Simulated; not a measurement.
# Rb3LuF6: single-point calculation

- system: Rb3LuF6 (Fm-3m, 10 atoms in the cell)
- method: DFT, PBEsol, plane waves, PAW, spin-polarised

The structure derives from a Materials Project entry.

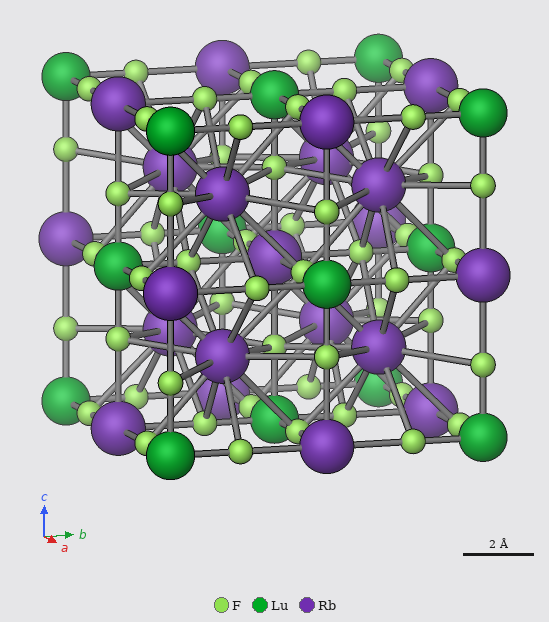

Fig. 1: The structure (ball-and-stick view of the cell 4 times as large as that of the calculation, set on its symmetry axes, seen slightly off an axis).

Input:
```yaml
crystal:
  lattice:
    - [0.0, 4.7308285001, 4.7308285001]
    - [4.7308285001, 0.0, 4.7308285001]
    - [4.7308285001, 4.7308285001, 0.0]
  atoms:
    - { symbol: F, position: [0.7762573424, 0.2237426576, 0.2237426576] }
    - { symbol: F, position: [0.2237426576, 0.7762573424, 0.7762573424] }
    - { symbol: F, position: [0.2237426576, 0.7762573424, 0.2237426576] }
    - { symbol: F, position: [0.7762573424, 0.2237426576, 0.7762573424] }
    - { symbol: F, position: [0.2237426576, 0.2237426576, 0.7762573424] }
    - { symbol: F, position: [0.7762573424, 0.7762573424, 0.2237426576] }
    - { symbol: Lu, position: [0.0, 0.0, 0.0] }
    - { symbol: Rb, position: [0.25, 0.25, 0.25] }
    - { symbol: Rb, position: [0.75, 0.75, 0.75] }
    - { symbol: Rb, position: [0.5, 0.5, 0.5] }
basis:
  ecutwfc: 420
kpoints:
  mp_grid: { grid: [6, 6, 6] }
hamiltonian:
  xc: pbesol
scf:
  occupations: { method: gaussian, width: 0.02 }
output:
  forces: true
  eigenvalues: true
  stress: true
magnetization:
  spin_polarized: true
```

Command:
```bash
dft run input.yaml --threads 8 --pin off --max-ram 14336MiB --backend cpu --events-out ev --progress --plain --runs-dir out
```

Log:
```
Engine: dft, aarch64-unknown-linux-gnu
Pseudopotentials: kind: paw
Pseudopotential: F, paw, valence charge 7, recommended cutoff 420 eV (normal), F.paw
Pseudopotential: Lu, paw, valence charge 25, recommended cutoff 420 eV (normal), Lu.paw
Pseudopotential: Rb, paw, valence charge 9, recommended cutoff 420 eV (normal), Rb.paw
Functional definition: PBEsol
  exchange = pbesol_x
  correlation = pbesol_c
Crystal: 10 atoms, lattice volume = 211.759 Å³
Basis set: ecut = 420 eV, 4111 PW (Γ), exchange–correlation on 90×90×90 points (8 copies of the dense FFT grid, shifted against one another)
Bands: 57, of which v1, the nominal top of the filled ones, is band 47 counted from 1 (46 counted from 0)
Symmetry: 48 space group operations
Space group: Fm-3m (ITA 225), of the structure as read, at distance tolerance 6.0e-5 Å
k-points: 16 of 216
Non-local potential: F, projectors of the file, l = 0: 2, l = 1: 2, l = 2: 1
Non-local potential: Lu, projectors of the file, l = 0: 3, l = 1: 2, l = 2: 2, l = 3: 3
Non-local potential: Rb, projectors of the file, l = 0: 3, l = 1: 2, l = 2: 2
PAW form: soft (Blöchl's): semilocal exchange-correlation on the pseudo side does not see the compensation charge
PAW frozen core: F, regenerated for the run's functional, and the local potential with it (the file was generated under x = pbe(κ = 0.804, μ = 0.2195149727645171), c = pbe(β = 0.06672455060314922))
PAW frozen core: Lu, regenerated for the run's functional, and the local potential with it (the file was generated under x = pbe(κ = 0.804, μ = 0.2195149727645171), c = pbe(β = 0.06672455060314922))
PAW frozen core: Rb, regenerated for the run's functional, and the local potential with it (the file was generated under x = pbe(κ = 0.804, μ = 0.2195149727645171), c = pbe(β = 0.06672455060314922))
PAW one-centre angular grid: F, 110 points (default); XC on 64 Gauss nodes
PAW one-centre angular grid: Lu, 590 points (default); XC on 64 Gauss nodes
PAW one-centre angular grid: Rb, 110 points (default); XC on 64 Gauss nodes
Initial density: superposition of atomic densities (chi_scale 0.1, normalization cell, long waves kept (reshape's long-wave potential 0.01 eV rms))
Initial wavefunctions: pseudopotential atomic-orbital guess
Functional: x = pbesol(κ = 0.804, μ = 0.12345679012345678), c = pbesol(β = 0.046)
SCF iter   1: F=—  HF=-29102.418104 eV  |F-HF|=—  |Δ(HF+E_count)|=         —  Δρ=1.03e-1 (↑1.03e-1 ↓1.03e-1)  dr2=9.03e1  dr2_m=0.00e0  M=0.000 μB ∫|m|=0.000 μB  β_m=0.30  ethr=3.10e-3  ⟨swp⟩=8.2  Hψ=3825  notcnv=0
preconditioner: auto → Resta (q_TF=auto, 2.383 Å⁻¹)  ε∞=3.7  [insulator: Δε(μ)=2.520 eV  Ē_g=13.832 eV  σ=0.020 eV  W_gap=1.00  n_scr=58 (ndim 8)  ℏωp=22.8 eV  f_vac=0.025  D(μ)=0.00/eV (n_scr^D=0)  ε∞_Penn≈3.7]
spin=Collinear: Resta preconditioning applied to the charge; magnetization (m = ρ↑ − ρ↓) channel mixes plain (no charge-response kernel on spin).
SCF iter   2: F=—  HF=-29083.684867 eV  |F-HF|=—  |Δ(HF+E_count)|=    1.87e1  Δρ=2.36e-2 (↑2.36e-2 ↓2.36e-2)  dr2=6.90e0  dr2_m=0.00e0  M=0.000 μB ∫|m|=0.000 μB  β_m=0.33  ethr=3.10e-3  ⟨swp⟩=4.2  Hψ=2508  notcnv=0  defer=56
SCF iter   3: F=—  HF=-29081.622291 eV  |F-HF|=—  |Δ(HF+E_count)|=    2.06e0  Δρ=1.45e-2 (↑1.45e-2 ↓1.45e-2)  dr2=2.64e0  dr2_m=0.00e0  M=0.000 μB ∫|m|=0.000 μB  β_m=0.50  ethr=3.10e-3  ⟨swp⟩=3.5  Hψ=2038  notcnv=0  defer=42
SCF iter   4: F=—  HF=-29080.687226 eV  |F-HF|=—  |Δ(HF+E_count)|=   9.35e-1  Δρ=4.80e-3 (↑4.80e-3 ↓4.80e-3)  dr2=2.06e-1  dr2_m=0.00e0  M=0.000 μB ∫|m|=0.000 μB  β_m=0.50  ethr=2.81e-3  ⟨swp⟩=3.9  Hψ=2060  notcnv=0  defer=36
SCF iter   5: F=—  HF=-29080.700393 eV  |F-HF|=—  |Δ(HF+E_count)|=   1.32e-2  Δρ=2.80e-3 (↑2.80e-3 ↓2.80e-3)  dr2=6.76e-2  dr2_m=0.00e0  M=0.000 μB ∫|m|=0.000 μB  β_m=0.70  ethr=2.20e-4  ⟨swp⟩=3.1  Hψ=2028  notcnv=0  defer=36
SCF iter   6: F=—  HF=-29080.728361 eV  |F-HF|=—  |Δ(HF+E_count)|=   2.80e-2  Δρ=1.12e-3 (↑1.12e-3 ↓1.12e-3)  dr2=1.10e-2  dr2_m=0.00e0  M=0.000 μB ∫|m|=0.000 μB  β_m=0.74  ethr=7.19e-5  ⟨swp⟩=4.3  Hψ=1942  notcnv=0  defer=36
SCF iter   7: F=—  HF=-29080.733911 eV  |F-HF|=—  |Δ(HF+E_count)|=   5.55e-3  Δρ=2.33e-4 (↑2.33e-4 ↓2.33e-4)  dr2=7.65e-4  dr2_m=0.00e0  M=0.000 μB ∫|m|=0.000 μB  β_m=0.87  ethr=1.17e-5  ⟨swp⟩=3.1  Hψ=1997  notcnv=0  defer=36
SCF iter   8: F=—  HF=-29080.734606 eV  |F-HF|=—  |Δ(HF+E_count)|=   6.95e-4  Δρ=5.80e-5 (↑5.80e-5 ↓5.80e-5)  dr2=4.89e-5  dr2_m=0.00e0  M=0.000 μB ∫|m|=0.000 μB  β_m=0.94  ethr=8.14e-7  ⟨swp⟩=2.0  Hψ=1533  notcnv=0  defer=36
SCF iter   9: F=—  HF=-29080.734428 eV  |F-HF|=—  |Δ(HF+E_count)|=   1.78e-4  Δρ=1.21e-5 (↑1.21e-5 ↓1.21e-5)  dr2=3.27e-6  dr2_m=0.00e0  M=0.000 μB ∫|m|=0.000 μB  β_m=0.97  ethr=5.20e-8  ⟨swp⟩=2.0  Hψ=1483  notcnv=0  defer=36
iter 10 met the thresholds in force, and the SCF goes on: an eigenvalue changes by 0.20 meV, over its tolerance of 0.07 meV (output.eigenvalues, Limitations)
SCF iter  10: F=-29080.734431 eV  HF=-29080.734431 eV  |F-HF|=5.73e-8  |Δ(HF+E_count)|=   3.33e-6  Δρ=2.64e-6 (↑2.64e-6 ↓2.64e-6)  dr2=8.46e-8  dr2_m=0.00e0  M=0.000 μB ∫|m|=0.000 μB  β_m=0.98  ethr=1.06e-10  ⟨swp⟩=13.8  Hψ=5904  notcnv=0
SCF iter  11: F=-29080.734431 eV  HF=-29080.734431 eV  |F-HF|=2.50e-9  |Δ(HF+E_count)|=   7.59e-8  Δρ=6.23e-7 (↑6.23e-7 ↓6.23e-7)  dr2=2.67e-9  dr2_m=0.00e0  M=0.000 μB ∫|m|=0.000 μB  ethr=9.00e-11  ⟨swp⟩=3.6  Hψ=3240  notcnv=0
SCF 1 converged in 11 iterations: F = -29080.734431 eV  dr2 = 2.67e-9
  greatest PAW one-centre occupation: 0.998 electrons in one spin orbital (limit 2), on the Lu atom at site 6 (counted from 0), in its partial waves of l = 0
```

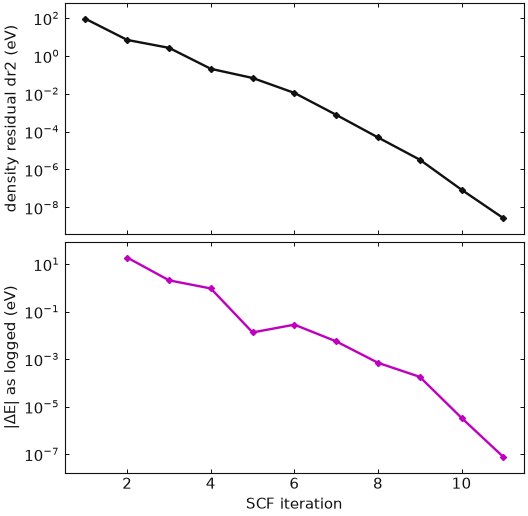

Fig. 2: Convergence of the self-consistent field: density residual dr2 and size of the energy change against the SCF iteration. The residual falls at every step.

```
SCF converged after 11 iterations
an eigenvalue changed by more than its tolerance at an iteration that met the thresholds in force, so the SCF went on 1 time: the last check found none over its tolerance
Magnetization: 0.0000 μB (47.0000 up, 47.0000 down)
Absolute magnetization: 0.0000 μB (∫|ρ↑−ρ↓|)
Spin contamination: 0.0000 ħ² per cell (⟨S²⟩ above its minimum at these occupations)
Per-site moments (μB) at R_I (Å): [(0.0, 0.8732527165413118), (0.0, 0.8732527165413116), (0.0, 0.8732527165413118), (0.0, 0.8732527165413116), (0.0, 0.8732527165413118), (0.0, 0.8732527165413116), (0.0, 0.8732527165413116), (0.0, 1.3836956083105143), (0.0, 1.3836956083105143), (0.0, 1.0782140397499385)]
Free energy (F): -29080.734431 eV
Harris-Foulkes:  -29080.734431 eV  (|F-HF|=2.50e-9)
Internal energy: -29080.734431 eV  (E = F + TS)
E sigma→0 (E₀):  -29080.734431 eV
Fermi energy:    4.993813 eV
--- Per-component energies (eV) ---
  E_band       = -595.838539
  E_kinetic    = 2237.481474
  E_local      = -15477.126288  (includes V_loc(G=0)·N_el)
  E_nonlocal   = 1550.691466
  E_hartree    = 6266.257116
  E_xc         = -1079.718452
  E_vxc        = -1279.339519  (∫ρ·V_xc dr)
  E_paw        = -16125.309632  (= ΣΔE_a)
  E_vpaw       = -160.075875  (= ΣTr[D̂ρ^β])
  E_aug_tail   = 0.012235  (compensation charges beyond the density's cutoff)
  E_ewald      = -6454.840187
  E_core_change = 1.817836  (= ΣΔE_core)
  E_smearing   = -0.000000  (= −TS)
  E_closure    = -0.000000  (closes the sum)
  Σ components = -29080.734431   (vs F -29080.734431, Δ=0.00e0)
--- Forces (eV/Å), atoms counted from 1 ---
  atom   1  F      0.00110306    -0.00000000    -0.00000000
  atom   2  F     -0.00110306     0.00000000     0.00000000
  atom   3  F      0.00000000     0.00110306     0.00000000
  atom   4  F      0.00000000    -0.00110306    -0.00000000
  atom   5  F     -0.00000000     0.00000000     0.00110306
  atom   6  F      0.00000000     0.00000000    -0.00110306
  atom   7  Lu     0.00000000    -0.00000000     0.00000000
  atom   8  Rb    -0.00000000    -0.00000000     0.00000000
  atom   9  Rb     0.00000000    -0.00000000     0.00000000
  atom  10  Rb    -0.00000000     0.00000000    -0.00000000
  max |Σ_I F_I| component: 2.17e-18 eV/Å
--- Stress (GPa, compression-positive) ---
        0.012300       0.000000       0.000000
        0.000000       0.012300       0.000000
       -0.000000      -0.000000       0.012300
  P = ⅓ Tr σ = 0.0123 GPa (0.123 kbar)
--- Band table (eV; the first three rows and the last of 32) ---
  k-point 0 ↑: bands = ["-49.3275", "-21.8770", "-21.8636", "-20.7569", "-20.7569", "-20.7569", "-20.1986", "-17.5623", "-17.5104", "-17.5104", "-16.7837", "-16.7837", "-16.7837", "-6.0163", "-6.0163", "-6.0163", "-5.9395", "-5.9395", "-5.9395", "-4.4575", "-4.4575", "-4.4575", "-0.2390", "-0.0361", "-0.0361", "0.2529", "0.2529", "0.2529", "0.8872", "0.8872", "0.8872", "0.9730", "0.9730", "0.9730", "1.0694", "1.0694", "1.0694", "1.4819", "1.4819", "1.4819", "2.1028", "2.2712", "2.2712", "2.2712", "2.5998", "2.5998", "2.5998", "7.3878", "10.1244", "10.1244", "10.5248", "10.5248", "10.5248", "10.9040", "10.9040", "10.9040", "11.9558"]
  k-point 1 ↑: bands = ["-49.3275", "-21.8761", "-21.8643", "-20.7630", "-20.7567", "-20.7567", "-20.1881", "-17.5821", "-17.5146", "-17.5146", "-16.7793", "-16.7793", "-16.7688", "-6.0089", "-6.0089", "-6.0035", "-5.9420", "-5.9420", "-5.9313", "-4.4737", "-4.4673", "-4.4673", "-0.1545", "0.0400", "0.0400", "0.2402", "0.2688", "0.2688", "0.8237", "0.8828", "0.8828", "0.9492", "0.9492", "0.9857", "0.9998", "1.0109", "1.0109", "1.4615", "1.4615", "1.4653", "2.1029", "2.2669", "2.2669", "2.2737", "2.5697", "2.5801", "2.5801", "7.6491", "10.2628", "10.2628", "10.5810", "10.5810", "10.6194", "10.8602", "11.0125", "11.0125", "11.2977"]
  k-point 2 ↑: bands = ["-49.3275", "-21.8735", "-21.8664", "-20.7747", "-20.7562", "-20.7562", "-20.1674", "-17.6201", "-17.5229", "-17.5229", "-16.7706", "-16.7706", "-16.7409", "-5.9910", "-5.9910", "-5.9701", "-5.9503", "-5.9503", "-5.9226", "-4.5062", "-4.4866", "-4.4866", "0.0613", "0.2278", "0.2344", "0.2344", "0.3078", "0.3078", "0.6863", "0.8123", "0.8399", "0.8399", "0.8500", "0.8500", "0.9296", "0.9296", "1.0143", "1.4196", "1.4196", "1.4295", "2.1031", "2.2588", "2.2588", "2.2788", "2.5159", "2.5424", "2.5424", "8.3363", "10.1830", "10.6179", "10.6179", "10.7161", "10.7161", "10.8271", "11.2599", "11.2599", "11.3258"]
  k-point 15 ↓: bands = ["-49.3275", "-21.8711", "-21.8683", "-20.7633", "-20.7568", "-20.7557", "-20.1878", "-17.6268", "-17.5172", "-17.4723", "-16.7848", "-16.7839", "-16.7613", "-5.9958", "-5.9810", "-5.9794", "-5.9360", "-5.9087", "-5.8989", "-4.4893", "-4.4690", "-4.4600", "-0.1674", "-0.0704", "0.1342", "0.1935", "0.2973", "0.3875", "0.7364", "0.7929", "0.8021", "0.8572", "0.8990", "0.9313", "0.9546", "1.0655", "1.0662", "1.2622", "1.3383", "1.4388", "2.1033", "2.2626", "2.2648", "2.2671", "2.5374", "2.5917", "2.5963", "9.5372", "9.9972", "10.2466", "10.4095", "10.8755", "10.8917", "10.9056", "11.0104", "11.4553", "11.7042"]
```

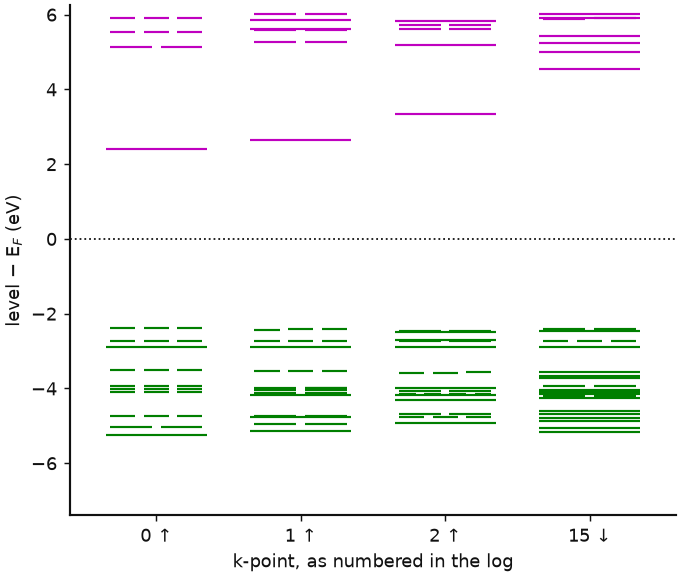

Fig. 3: Kohn–Sham levels near the Fermi level (dotted) at the few k-points that the log prints; levels within 0.02 eV of each other stand side by side. Among these points the highest filled and lowest empty levels are 4.79 eV apart, which is the gap on the mesh.

Results in brief:

| quantity | value |
| --- | --- |
| outcome | converged |
| space group (tolerance 0.01 Å) | Fm-3m (225) |
| electrons treated | 94 |
| free energy | −29080.7344 eV |
| Fermi energy | 4.994 eV |
| gap on the k-point mesh | 4.79 eV |
| net moment of the cell | 0.00 μB |
| integrated absolute moment | 0.00 μB |
| pressure | 0.01 GPa |
| largest force (length of the vector) | 0.001 eV/Å |
| hardware | 8 threads of Arm Neoverse V2, 24 GiB of memory available, shared host |
| wall time | 3 s (CPU time 19 s) |
| peak memory | 1 GiB |

Settings chosen away from the usual ones: magnetization set to {"spin_polarized": true}; kpoints.mp_grid.grid set to [6, 6, 6] (from [4, 4, 4]). Warnings of the run: spin is on but no starting moments are given.
